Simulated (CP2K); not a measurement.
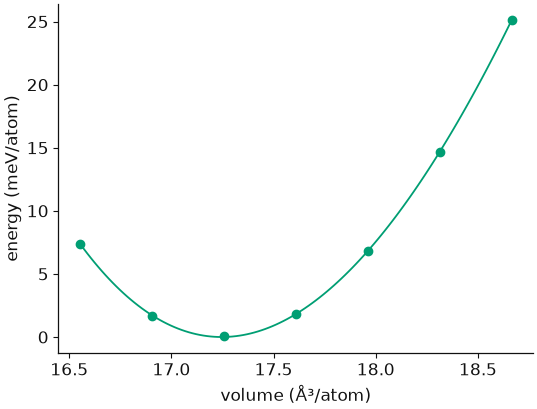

The plot gives the computed energy against volume.

Calculation (CP2K 2026.2): DFT in Gaussian orbitals with a plane-wave density, no spin polarisation; energies at scaled volumes of the given cell, shape and fractions fixed, counted from the fit's minimum, third-order Birch-Murnaghan fit. Level: LDA.

For which of these solids was it computed?
A. MgS, Fm-3m (No. 225)
B. Al₂Au, Fm-3m (No. 225)
C. AlO, Pm-3m (No. 221)
D. TiC, Fm-3m (No. 225)

A, MgS: energy from 0.08 meV/atom to 25.16 meV/atom, V0 17.25 Å³/atom, B0 79.1 GPa. The others give: TiC, energy from 0.43 meV/atom to 90.40 meV/atom, V0 9.683 Å³/atom, B0 286 GPa; AlO, energy from −0.01 meV/atom to 59.20 meV/atom, V0 9.984 Å³/atom, B0 138 GPa; Al₂Au, energy from 0.00 meV/atom to 35.39 meV/atom, V0 17.67 Å³/atom, B0 116 GPa.

For Al₂Au, limits of the calculation: spin-orbit coupling left out, heavy elements.

For AlO, limits of the calculation: the fit and the printed pressures don't fully agree, or the minimum lies near the end of the range.

Time and hardware: 4 timed runs behind this (LDA equation of state; inputs of 2 to 3 atoms) took 3.3 to 21 min of wall time each, on one thread of Arm Neoverse V1 or Intel Xeon Platinum 8488C (Sapphire Rapids). The hosts were shared with other jobs, which can slow a run.
